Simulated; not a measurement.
Run report: SbSi8O15, field-gradient calculation (part 3 of 3)

The same run, continued: SbSi8O15 (defect cell, 24 atoms in the cell); DFT, PBE, plane waves, PAW, spin-polarised; cutoff 420 eV, 3×3×3 k-mesh, Fermi–Dirac smearing of 0.01 eV, collinear spins. The structure derives from a Materials Project entry.

Geometry of the input (Å; fractional positions):
```
0.0000  4.9926  6.9339
4.9926  0.0000  6.9339
4.9926  4.9926  0.0000
Si 0.2500  0.2500  0.4487
Si 0.7500  0.7500  0.9487
Si 0.0737  0.6763  0.1250
Si 0.5737  0.1763  0.6250
Si 0.4263  0.8237  0.3750
Si 0.9263  0.3237  0.8750
Si 0.0000  0.0000  0.3013
Si 0.5000  0.5000  0.8013
Sb 0.0940  0.2261  0.6674
O  0.5940  0.7261  0.1674
O  0.4761  0.3440  0.7625
O  0.9761  0.8440  0.2625
O  0.4060  0.2739  0.4875
O  0.9060  0.7739  0.9875
O  0.2076  0.8625  0.3989
O  0.7076  0.3625  0.8989
O  0.0239  0.1560  0.0826
O  0.5239  0.6560  0.5826
O  0.3875  0.0424  0.3511
O  0.8875  0.5424  0.8511
O  0.2924  0.6375  0.9690
O  0.7924  0.1375  0.4690
O  0.1125  0.4576  0.2810
O  0.6125  0.9576  0.7810
```

### File rho_z.tsv, continued
```
0.000000	3.883602e-1	-1.165035e-3
0.147097	3.599452e-1	-1.409051e-3
0.294195	3.306874e-1	-1.596126e-3
0.441292	3.062783e-1	-1.436254e-3
0.588389	2.904916e-1	-1.061088e-3
0.735486	2.828160e-1	-8.591832e-4
0.882584	2.808104e-1	-8.536899e-4
1.029681	2.830433e-1	-8.450906e-4
1.176778	2.905028e-1	-8.212385e-4
1.323876	3.058266e-1	-8.420868e-4
1.470973	3.300861e-1	-9.211587e-4
1.618070	3.596289e-1	-1.002202e-3
1.765167	3.883929e-1	-1.009918e-3
1.912265	4.123378e-1	-1.159378e-3
2.059362	4.280380e-1	-1.675027e-3
2.206459	4.330641e-1	-2.067735e-3
2.353556	4.312555e-1	-1.816642e-3
2.500654	4.296546e-1	-1.367528e-3
2.647751	4.301640e-1	-1.293492e-3
2.794848	4.316898e-1	-1.477554e-3
2.941946	4.354207e-1	-1.720319e-3
3.089043	4.401029e-1	-2.041204e-3
3.236140	4.397179e-1	-2.390891e-3
3.383237	4.306560e-1	-2.831816e-3
3.530335	4.142818e-1	-3.540705e-3
3.677432	3.924397e-1	-4.341673e-3
3.824529	3.679661e-1	-4.884444e-3
3.971627	3.481738e-1	-5.171080e-3
4.118724	3.415964e-1	-5.429826e-3
4.265821	3.534929e-1	-5.777146e-3
4.412918	3.824286e-1	-6.194676e-3
4.560016	4.162704e-1	-6.570907e-3
4.707113	4.379525e-1	-6.744291e-3
4.854210	4.406568e-1	-6.629458e-3
5.001307	4.339579e-1	-6.301212e-3
5.148405	4.322274e-1	-5.915066e-3
5.295502	4.408067e-1	-5.568438e-3
5.442599	4.548907e-1	-5.262116e-3
5.589697	4.652288e-1	-4.944864e-3
5.736794	4.650138e-1	-4.580476e-3
5.883891	4.567041e-1	-4.171059e-3
6.030988	4.481052e-1	-3.615774e-3
6.178086	4.421377e-1	-2.736986e-3
6.325183	4.379902e-1	-1.803072e-3
6.472280	4.362911e-1	-1.356897e-3
6.619378	4.352447e-1	-1.310375e-3
6.766475	4.284795e-1	-1.230874e-3
6.913572	4.122098e-1	-1.112672e-3
```

### File v_z.tsv
```
# z_ang	v_es[eV]	v_tot_up[eV]	v_tot_dn[eV]
# format = dft-planar-average/11
# xc	pbe
# density_cutoff_ev	1680
# datasets	Si=:simpson_from_first_knot:soft	Sb=:simpson_from_first_knot:soft	O=:simpson_from_first_knot:soft
# lattice	0.000000000	4.992647210	6.933926420
# lattice	4.992647210	0.000000000	6.933926420
# lattice	4.992647210	4.992647210	0.000000000
# sites	24
# site	14	3.488154912	3.488154912	3.466963210
# site	14	8.480802122	8.480802122	10.400889630
# site	14	4.000815903	0.991831307	5.200444815
# site	14	4.000815903	5.984478517	5.200444815
# site	14	5.984478517	4.000815903	8.667408025
# site	14	5.984478517	8.993463113	8.667408025
# site	14	1.504492298	1.504492298	0.000000000
# site	14	6.497139508	6.497139508	6.933926420
# site	51	4.461272728	3.801333935	2.219608716
# site	8	4.461272728	3.801333935	9.153535136
# site	8	5.524021692	6.183960485	5.686571926
# site	8	5.524021692	6.183960485	12.620498346
# site	8	3.801333935	4.461272728	4.714317704
# site	8	8.793981145	9.453919938	11.648244124
# site	8	6.297657540	3.027698087	7.420053531
# site	8	6.297657540	8.020345297	7.420053531
# site	8	1.191313275	0.531374482	1.247354494
# site	8	6.183960485	5.524021692	8.181280914
# site	8	1.964949123	3.687636880	2.980836099
# site	8	6.957596333	8.680284090	9.914762519
# site	8	8.020345297	6.297657540	6.447799309
# site	8	3.027698087	6.297657540	6.447799309
# site	8	3.687636880	1.964949123	3.953090321
# site	8	8.680284090	6.957596333	10.887016741
0.000000	2.710522e0	-5.603212e0	-5.602267e0
0.147097	3.244718e0	-4.799155e0	-4.803105e0
0.294195	3.704536e0	-4.105996e0	-4.118365e0
0.441292	4.113218e0	-3.563112e0	-3.577658e0
0.588389	4.305015e0	-3.302999e0	-3.313744e0
0.735486	4.298238e0	-3.262155e0	-3.272221e0
0.882584	4.256229e0	-3.286632e0	-3.296331e0
1.029681	4.300356e0	-3.259865e0	-3.270693e0
1.176778	4.308690e0	-3.298751e0	-3.308897e0
1.323876	4.118442e0	-3.561256e0	-3.570316e0
1.470973	3.712693e0	-4.105405e0	-4.111365e0
1.618070	3.257463e0	-4.793186e0	-4.800857e0
1.765167	2.728947e0	-5.592102e0	-5.600469e0
1.912265	2.101358e0	-6.467517e0	-6.471196e0
2.059362	1.453176e0	-7.341681e0	-7.342248e0
2.206459	8.669295e-1	-8.130300e0	-8.129316e0
2.353556	5.035931e-1	-8.611040e0	-8.611974e0
2.500654	4.026388e-1	-8.750611e0	-8.752746e0
2.647751	4.217262e-1	-8.750241e0	-8.756951e0
2.794848	3.802813e-1	-8.811910e0	-8.825168e0
2.941946	4.523821e-1	-8.748599e0	-8.767548e0
3.089043	7.740423e-1	-8.365403e0	-8.390309e0
3.236140	1.295739e0	-7.708166e0	-7.741881e0
3.383237	1.840948e0	-7.003809e0	-7.053999e0
3.530335	2.293716e0	-6.374154e0	-6.449969e0
3.677432	2.564955e0	-5.906311e0	-6.011842e0
3.824529	2.706605e0	-5.602147e0	-5.715529e0
3.971627	2.864934e0	-5.343200e0	-5.449145e0
4.118724	2.980063e0	-5.167537e0	-5.273646e0
4.265821	2.982088e0	-5.141107e0	-5.250231e0
4.412918	2.987099e0	-5.136812e0	-5.248938e0
4.560016	3.086024e0	-5.065782e0	-5.179401e0
4.707113	3.118682e0	-5.075946e0	-5.188717e0
4.854210	2.904775e0	-5.359653e0	-5.471510e0
5.001307	2.443420e0	-5.966275e0	-6.078248e0
5.148405	1.937819e0	-6.680083e0	-6.793229e0
5.295502	1.395895e0	-7.463765e0	-7.578783e0
5.442599	8.326996e-1	-8.255829e0	-8.370361e0
5.589697	4.205017e-1	-8.863216e0	-8.973708e0
5.736794	1.518663e-1	-9.289772e0	-9.394018e0
5.883891	5.812431e-2	-9.455368e0	-9.551328e0
6.030988	1.480915e-1	-9.345990e0	-9.431458e0
6.178086	2.853489e-1	-9.138192e0	-9.213253e0
6.325183	3.224451e-1	-9.020924e0	-9.067145e0
6.472280	4.530470e-1	-8.787445e0	-8.781234e0
6.619378	8.306741e-1	-8.229302e0	-8.194727e0
6.766475	1.423808e0	-7.396087e0	-7.364437e0
6.913572	2.077447e0	-6.492639e0	-6.476283e0
```

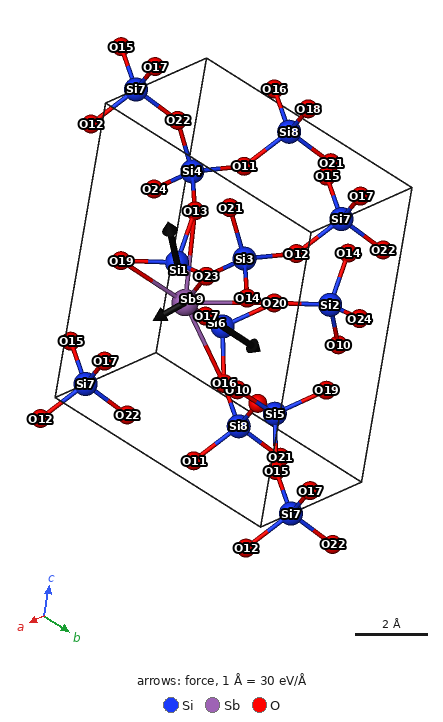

**Figure 1.** Forces on the atoms as black arrows (ball-and-stick view of the reduced cell, seen slightly off an axis; bonded neighbours outside the cell are drawn too; atoms are numbered from 1 in the order of the input); the smallest are left out. The largest act on Si6 (50.13 eV/Å); Si1 (49.90 eV/Å); Sb9 (31.62 eV/Å). The geometry is not a stationary point of this energy.

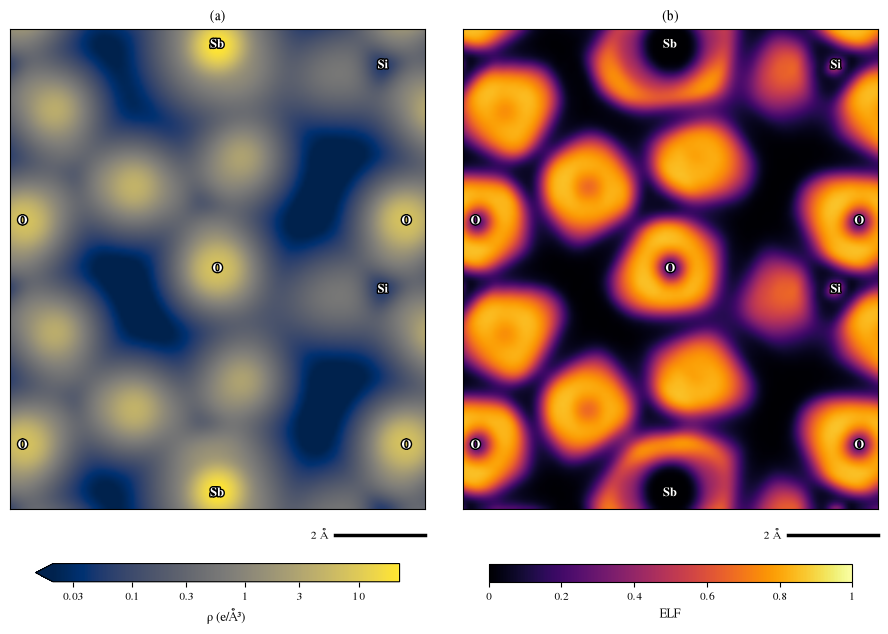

**Figure 2.** (a) valence pseudo-density; (b) ELF on the (011̄) plane of the calculation cell. The plane passes through Si, Sb and O nuclei. Si–O (1.61 Å): ρ at the midpoint is about 1.3 e/Å³; the ELF peaks at about 0.85 between the atoms, which marks a shared but strongly polarised pair. Away from the nuclei the density in this plane falls to 0.007 e/Å³ at its lowest. The plotted fields are those of the smooth pseudo-waves, so they aren't physical inside the PAW spheres.

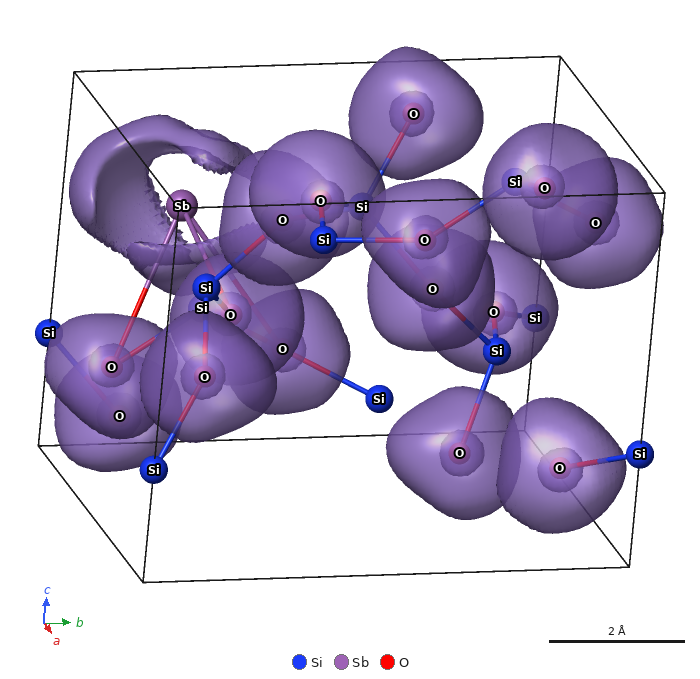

**Figure 3.** Isosurface of the ELF at 0.65 (purple), seen slightly off an axis. Only the valence region is drawn (cores and ρ < 0.01 e/Å³ removed). Sticks mark near contacts. The outline is the calculation cell. Along the contacts the grid gives the following. Si–O (1.61 Å): the ELF peaks at about 0.85 between the atoms (a polar covalent bond).

### Results in brief

| quantity | value |
| --- | --- |
| outcome | converged |
| electrons treated | 137 |
| free energy | −20076.3042 eV |
| Fermi energy | 4.417 eV |
| net moment of the cell | −1.00 μB |
| integrated absolute moment | 1.05 μB |
| pressure | 35.57 GPa |
| field gradient V_zz (10²¹ V/m²) | Si −7.68, Si −0.72, Si 0.44, Si −0.35, Si 0.39, Si −7.97, Si −0.27, Si 0.46 (the first 8 of 24 sites) |
| largest force (length of the vector) | 50.130 eV/Å |
| wall time | 6.8 min |
| peak memory | 1.1 GiB |

Settings noted for this run: magnetization = {"spin_polarized": true}, basis.xc_grid = 2, scf.lower_state_search = "light". Warnings of the run: the field gradients leave out spin–orbit coupling.

Hardware used: one thread of Arm Neoverse V2. The host was shared with other jobs. The program was a development build.
